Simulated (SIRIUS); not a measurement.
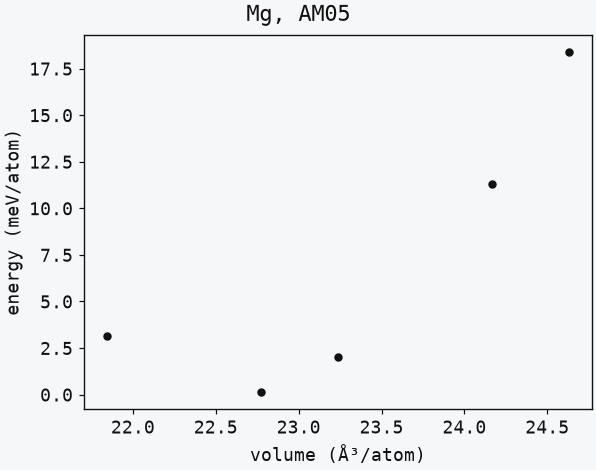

The plot gives the computed energy against volume for Mg, space group P6_3/mmc (No. 194).

Cell as given: a = 3.209 Å, b = 3.209 Å, c = 5.210 Å, α = 90.00°, β = 90.00°, γ = 120.00°; 2 atoms.

Method: all-electron LAPW DFT, no spin polarisation; energies at scaled volumes of the given cell, shape and fractions fixed, counted from the fit's minimum, third-order Birch-Murnaghan fit (SIRIUS 7.12.0). Level: AM05.

k mesh 10×10×5; occupations Fermi–Dirac; smearing width 0.05 eV; potentials all electron FP LAPW; program settings basis apw+lo standard, gk cutoff 3.41 1/bohr, pw cutoff 20 1/bohr.

The points at volume 22.31 Å³/atom and 23.70 Å³/atom are left out of the plot. What values does the calculation give there?

| volume (Å³/atom) | energy (meV/atom) |
| --- | --- |
| 22.31 | 0.46 |
| 23.70 | 5.77 |

Note: shape and atomic fractions are frozen while scaling, which makes layered, chain and framework solids too stiff.

Run time: the AM05 equation of state behind this (2 atoms in its input) took 2.9 min on one thread of Arm Neoverse V2. The host was shared, so the time is rough.
